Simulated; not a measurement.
# Charge state 0 of I_Cl in SrCl2 (Fm-3m), part 2 of 2

How does the lattice of SrCl2 (Fm-3m) respond to I_Cl at charge 0, and which states lie at the filling edge? The model is a cell of 54 host atoms with 1 Cl taken out and 1 I put in.

Plane-wave PAW DFT, PBEsol and HSE06; relaxation and single points of a defect supercell.

So far: The structure; Relaxing the atoms, PBEsol.

In doubt: a hybrid run on one k-point, which bears on gaps, levels and energies.

### 3. Relaxing the atoms, HSE06

Level of this step: plane-wave PAW DFT, HSE06; relaxation of all atoms of a supercell.

A change of functional changes the forces, most of all where a carrier localises, so the structure is relaxed again under HSE06.

The sampling is now the zone centre alone.

q0.hrelax/input.yaml reads:

```yaml
crystal:
  checkpoint: "../q0.relax.run"
  host: checkpoint
basis:
  ecutwfc: 420
  xc_grid: 2
hamiltonian:
  xc: hse06
kpoints:
  mp_grid: { grid: [1, 1, 1] }
scf:
  occupations: { method: fixed }
  max_iter: 80
output:
  forces: true
  charged_corrections:
    epsilon: 3.02
    static_epsilon: 7.8
    defect_position: [0.625, 0.416667, 0.416667]
relax:
  f_tol: 0.03
  max_steps: 40
  escape_saddle: false
checkpoint:
  read: "../q0.relax.run"
  write: "../q0.hrelax.run"
  compress: false
  write_wavefunctions: true
  write_every: 100000
```

Run with:

```bash
$ dft run input.yaml --threads 8 --pin off --max-ram 17899MiB --backend cpu --events-out ev --progress --plain --runs-dir out
```

Numbers of over 12 decimals in the logs are rounded to 6 here.

The log of the run:

```text
[...]
Warning: checkpoint.read: hamiltonian.xc differs: saved pbesol, current hse06; the SCF iterates under this deck's functional from the saved state
crystal.checkpoint: the structure is that of <dir>, a `relax` run, at its step 5: its result, under pbesol at a charge of 0 e; 54 atoms read, 0 with a starting moment; this deck's functional is hse06; crystal.structure_sha256 for this input is
exact exchange: scf.exx.singularity resolves to wigner_seitz, which cuts the screened interaction at the faces of the exchange supercell's Wigner-Seitz cell, so that each pair interacts once, at the shortest of its separations (the periodic images that this [...]
[...]
davidson cushion auto → on  (no smearing: the cushion is to keep the highest requested band from converging to the state above it; pin scf.eigensolver.cushion to override)
Crystal: 54 atoms, lattice volume = 1483.219 Å³
Basis set: ecut = 420 eV, 29085 PW (Γ), exchange–correlation on 144×200×200 points (8 copies of the dense FFT grid, shifted against one another)
Bands: 275, of which v1, the nominal top of the filled ones, is band 221 counted from 1 (220 counted from 0)
Symmetry: 1 space group operations
[...]
k-points: 1
[...]
SCF iter   8: F=-109223.849372 eV  HF=-109223.849372 eV  |F-HF|=1.66e-9  |Δ(HF+E_count)|=   1.22e-7  Δρ=8.42e-7  dr2=7.44e-9  ethr=7.79e-11  ⟨swp⟩=4.0  Hψ=825  notcnv=0
SCF 1 converged in 8 iterations: F = -109223.849372 eV  dr2 = 7.44e-9
[...]
Exchange kernel: α = 0.2500, screened, ω = 0.2079 Å⁻¹, Wigner–Seitz truncation, v(0) = 958.3912 eV·Å³, q-mesh 1×1×1, nearest image of the exchange supercell L = 9.77 Å, pair-density grid 36×54×54, without the augmentation charges, whose exchange is taken in [...]
Frozen-core exchange: fock
[...]
SCF iter   6: F=-109303.833114 eV  HF=-109303.833115 eV  |F-HF|=1.15e-6  |Δ(HF+E_count)|=   2.84e-5  Δρ=5.97e-6  dr2=1.36e-6  ethr=1.29e-8  ⟨swp⟩=4.0  Hψ=831  notcnv=0
SCF 2 stopped early in 6 iterations: F = -109303.833114 eV  dr2 = 1.36e-6
  Residual-converged pass: ⟨swp⟩=4.0  Hψ=849  notcnv=0  max |occ|·‖R‖ = 6.0e-6 eV (tolerance 6.7e-6 eV)  dr2=1.39e-6  dr2_onsite=4.10e-8  max |Δocc| = 0.0e0
hybrid outer 1: dexx = +8.950e-2 eV, tail = 4.85e-5 eV
SCF iter   1: F=—  HF=-109303.832814 eV  |F-HF|=—  |Δ(HF+E_count)|=         —  Δρ=1.42e-5  dr2=1.88e-6  ethr=5.49e-8  ⟨swp⟩=8.0  Hψ=717  notcnv=0
[...]
SCF iter   3: F=-109303.832814 eV  HF=-109303.832814 eV  |F-HF|=6.85e-9  |Δ(HF+E_count)|=   2.06e-8  Δρ=1.39e-6  dr2=5.06e-8  ethr=2.99e-11  ⟨swp⟩=5.0  Hψ=728  notcnv=0
SCF 3 converged in 3 iterations: F = -109303.832814 eV  dr2 = 5.06e-8
[...]
hybrid outer 2: dexx = +5.000e-7 eV, tail = 1.10e-7 eV, Δε = 3.54e-3 eV (about 2.11e-4 eV left of the loop's levels), ΔF = 8.39e-4 eV/Å (tail 1.01e-3)
the search or the solves at the SCF's close seem to have found levels that the self-consistency loop had missed (the run counts 2). By its estimate they hold under 1e-12 electrons; where the run keeps them, the occupations were computed again with them
relax step   1: F+E_penalty+E_count = -109303.83281441 eV  Δ(F+E_penalty+E_count) = +0.000e0 eV  max|allowed force component| = 1.562e-2 eV/Å  Δτ_max = 0.0000 Å  (17 SCF iters, accepted)
hybrid SCF converged: 2 outer / 9 inner (+8 warm-up), last move |dexx| = 5.00e-7 eV, tail = 1.10e-7 eV
Stability not checked: this state was not tested for a lower state beside it, because the functional holds exact exchange (a hybrid, or Hartree-Fock), whose exchange loop this test does not read (fock_operator; see scf.lower_state_search)
Free energy (F): -109303.832814 eV
[...]
Internal energy: -109303.832814 eV  (E = F + TS)
E sigma→0 (E₀):  -109303.832814 eV
Fermi energy:    3.170042 eV
[...]
--- Forces (eV/Å), atoms counted from 1 ---
  atom   1  Sr    -0.00813344     0.00484940     0.00338586
  atom   2  Cl    -0.01010107    -0.00084517    -0.00016618
  [... 2 atoms left out ...]
  atom   5  Cl    -0.00734764    -0.00330271     0.00510094
  [... 5 atoms left out ...]
  atom  11  Cl    -0.00516906     0.00436857    -0.00118206
  [... 1 atom left out ...]
  atom  13  Sr     0.00745614    -0.00546970    -0.00038261
  [... 15 atoms left out ...]
  atom  29  Cl     0.00981873     0.00090030     0.00160368
  [... 2 atoms left out ...]
  atom  32  Cl    -0.00463167     0.00034730     0.00158687
  [... 5 atoms left out ...]
  atom  38  Cl    -0.00798340     0.00256076     0.00065290
  [... 1 atom left out ...]
  atom  40  Sr     0.00708257     0.00409045     0.00520148
  [... 1 atom left out ...]
  atom  42  I     -0.01303955    -0.00561157    -0.01107767
  atom  43  Sr    -0.00699205    -0.00842783     0.01016565
  [... 5 atoms left out ...]
  atom  49  Sr    -0.01077142     0.00939136    -0.00963484
  [... 5 atoms left out ...]
  max |Σ_I F_I| component: 2.11e-4 eV/Å
--- Band table (eV) ---
[...]
guard bands above this table: 25 of the run's 275 bands. The solve was not asked for them (output.publish_guard_bands: true or output.eigenvalues: true publishes all)
--- Relaxed structure (1 steps of the walk, 1 accepted, 0 SCFs on fresh bases) ---
  F+E_penalty+E_count = -109303.83281441 eV   max|allowed force component| = 1.562e-2 eV/Å
  atoms:
    - { symbol: Sr, position: [-0.000313, -3.722437736445759e-5, -0.000326] }
    - { symbol: Cl, position: [0.382674, 0.245068, 0.244862] }
    [... 2 atoms left out ...]
    - { symbol: Cl, position: [0.369381, 0.246366, 0.587273] }
    [... 5 atoms left out ...]
    - { symbol: Cl, position: [0.369271, 0.587381, 0.246171] }
    [... 1 atom left out ...]
    - { symbol: Sr, position: [0.019609, 0.328327, 0.328352] }
    [... 15 atoms left out ...]
    - { symbol: Cl, position: [0.878643, 0.247126, 0.247005] }
    [... 2 atoms left out ...]
    - { symbol: Cl, position: [0.879384, 0.246479, 0.587278] }
    [... 5 atoms left out ...]
    - { symbol: Cl, position: [0.879358, 0.587575, 0.246296] }
    [... 1 atom left out ...]
    - { symbol: Sr, position: [0.493995, 0.329068, 0.328914] }
    [... 1 atom left out ...]
    - { symbol: I, position: [0.623012, 0.418558, 0.418028] }
    - { symbol: Sr, position: [0.490175, 0.328729, 0.682644] }
    [... 5 atoms left out ...]
    - { symbol: Sr, position: [0.490091, 0.683105, 0.328479] }
    [... 5 atoms left out ...]
```

Wall time 64 s (8 threads of Arm Neoverse V2, shared host); peak memory 3.1 GiB.

Hardly anything moved in the relaxation; the energy changed by under 0.2 meV an atom.

The largest force component ends at 0.0156 eV/Å, within the tolerance of 0.03 eV/Å.

### 4. Levels and charges at this geometry

Exact exchange opens the gap and lessens the self-interaction that spreads bound carriers; this run is a single point that starts from the saved hybrid relaxation. This run also reports how far each state near the gap is spread.

The sampling is now one point at (¼, ¼, ¼).

q0.hybq/input.yaml reads:

```yaml
crystal:
  checkpoint: "../q0.hrelax.run"
  host: checkpoint
basis:
  ecutwfc: 420
  xc_grid: 2
hamiltonian:
  xc: hse06
kpoints:
  mp_grid: { grid: [1, 1, 1], shift: [0.25, 0.25, 0.25] }
scf:
  occupations: { method: fermi_dirac, width: 0.01 }
  max_iter: 80
output:
  forces: true
  charged_corrections:
    epsilon: 3.02
    static_epsilon: 7.8
    defect_position: [0.625, 0.416667, 0.416667]
  eigenvalues: true
  eigenstates: { localisation: true }
  populations: true
checkpoint:
  read: "../q0.hrelax.run"
  write: "../q0.hybq.run"
  compress: false
  write_wavefunctions: false
  write_every: 100000
```

The log of the run:

```text
[...]
Warning: kpoints.mp_grid.shift: disabling space-group detection — at a shift other than 0 and half a step a hybrid functional's run that is held to the crystal's symmetry can end above its lowest state, and by default nothing tells of it, so the full k-mesh [...]
Warning: checkpoint.read: where the exact-exchange loop starts from the saved orbitals it accepts no state on its first cycle, because this run fills its levels by another recipe than the state's run did (scf.occupations, or the total moment that [...]
[...]
Crystal: 54 atoms, lattice volume = 1483.219 Å³
Basis set: ecut = 420 eV, 29085 PW (Γ), exchange–correlation on 144×200×200 points (8 copies of the dense FFT grid, shifted against one another)
Bands: 275, of which v1, the nominal top of the filled ones, is band 221 counted from 1 (220 counted from 0)
Symmetry: 1 space group operations
k-points: 1
[...]
[... 5 atoms left out ...]
  atom  38  Cl    -0.00069858     0.00023180     0.00196104
  [... 1 atom left out ...]
  atom  40  Sr     0.00945753     0.00723496     0.00833737
  [... 1 atom left out ...]
  atom  42  I     -0.02049602    -0.00580140    -0.01151857
  atom  43  Sr    -0.00836740    -0.00872806     0.01076357
  [... 5 atoms left out ...]
  atom  49  Sr    -0.01209932     0.01001590    -0.00998172
  [... 5 atoms left out ...]
  max |Σ_I F_I| component: 1.60e-4 eV/Å
--- Band table (eV) ---
[...]
--- Löwdin populations: 54 sites ---
  site symbol       q [e]
     0     Sr      8.3412
     1     Cl      7.7400
  [... 2 atoms left out ...]
     4     Cl      7.7478
  [... 5 atoms left out ...]
    10     Cl      7.7478
  [... 1 atom left out ...]
    12     Sr      8.3494
  [... 15 atoms left out ...]
    28     Cl      7.7466
  [... 2 atoms left out ...]
    31     Cl      7.7483
  [... 5 atoms left out ...]
    37     Cl      7.7484
  [... 1 atom left out ...]
    39     Sr      8.3497
  [... 1 atom left out ...]
    41      I     17.6568
    42     Sr      8.3491
  [... 5 atoms left out ...]
    48     Sr      8.3491
  [... 5 atoms left out ...]
  spilling = 0.007097 (of n_electrons = 442.000000)
[key lines of the parts left out:]
Free energy (F): -109303.913267 eV
Fermi energy:    6.412394 eV
```

It took 2.8 min on 8 threads; peak memory 3.8 GiB.

Under HSE06 at one point at (¼, ¼, ¼) the largest force component on this structure is 0.02 eV/Å.

States next to the filling edge at the first k-point, on the run's own zero (eigenstates.tsv). The participation number counts the atoms that a state is spread over, of 54; bands count from 0.

```
spin  band  energy (eV)  occupation  participation  largest share on  share
both   215        2.381        2.00           25.8              Cl38   0.06
both   216        2.436        2.00           34.6              Cl27   0.04
both   217        2.450        2.00           35.3              Cl14   0.04
both   218        3.141        2.00            2.9               I42   0.55
both   219        3.167        2.00            3.1               I42   0.54
both   220        3.170        2.00            3.1               I42   0.54
both   221        9.649        0.00           52.9              Cl15   0.02
both   222        9.776        0.00           34.5              Sr13   0.08
both   223        9.783        0.00           44.3              Sr40   0.05
both   224        9.828        0.00           37.5              Sr43   0.05
both   225        9.848        0.00           42.9              Sr52   0.05
```

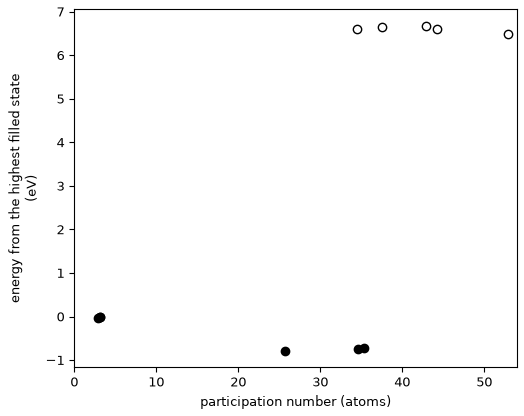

States next to the filling edge at the first k-point: energy against spread. Filled marks are occupied, open marks empty.

Under HSE06 at one point at (¼, ¼, ¼), the highest filled state is spread over 3 of 54 atoms, and the lowest empty one, 6.48 eV above it, is spread over 53 of 54 atoms.

Valence electrons by atom (Löwdin), nearest atoms first, with the excess over far atoms of the same element, which can also hold differences between inequivalent host sites (the log counts sites from 0):

```
atom  distance from the centre (Å)  electrons  excess
 I42                          0.03     17.657       -
Sr40                          3.14      8.350   0.009
Sr13                          3.15      8.349   0.009
Sr43                          3.18      8.349   0.009
Sr49                          3.19      8.349   0.009
Cl29                          3.51      7.747   0.003
Cl32                          3.52      7.748   0.005
Cl38                          3.53      7.748   0.005
```

### 5. Summary of results

```json
{
  "charge": "0",
  "total moment": "none, the run has no spin polarisation",
  "energy gained in the first finished relaxation of this state as set up": "0.54 eV, from the randomly displaced start",
  "largest displacement from the ideal sites (PBEsol)": "0.19 Å",
  "neighbours of I42 (PBEsol)": "Sr 3.16, Sr 3.17, Sr 3.17, Sr 3.17, Cl 3.51, Cl 3.52, Cl 3.52, Cl 3.53, Cl 3.54, Cl 3.55 Å",
  "move of I42 off its site": "0.03 Å",
  "highest filled state at the first k-point": "spread over 3 of 54 atoms",
  "lowest empty state at the first k-point": "6.48 eV above it, spread over 53 of 54 atoms"
}
```

What this shows: At charge 0 the cell relaxes by 0.54 eV from its start (a figure that depends in part on that start) in its first finished relaxation; after the last one (PBEsol) atoms stand up to 0.19 Å from the ideal sites; at the first k-point the highest filled state is spread over 3 of 54 atoms and the lowest empty one lies 6.48 eV above it. The energy fell by 0.536 eV from the randomly displaced start; against the sites as typed, Sr49 ends farthest off, by 0.19 Å, once the mean shift is taken out. The forces under HSE06 were under the tolerance (0.03 eV/Å) from the start, so no atom moved. Limits: one k-point off the zone centre stands for the whole zone; spin–orbit coupling, which can matter with heavy atoms, is left out.

[Logs are printed without paths, hosts, clocks, repeated set-up lines and the standing remarks that a program may print on its own settings, such as how far it seeks lower states.]

[Hosts, paths, dates, database ids (printed as entryN), source tags and the programs' standing remarks are cut or masked in the printed files.]

[A defect's name tells the site on which it was built; relaxed atoms can leave that site.]

[For some hosts the program warned that the k-mesh of the response run may be too coarse for force constants and the static dielectric constant; such warnings are not shown here.]
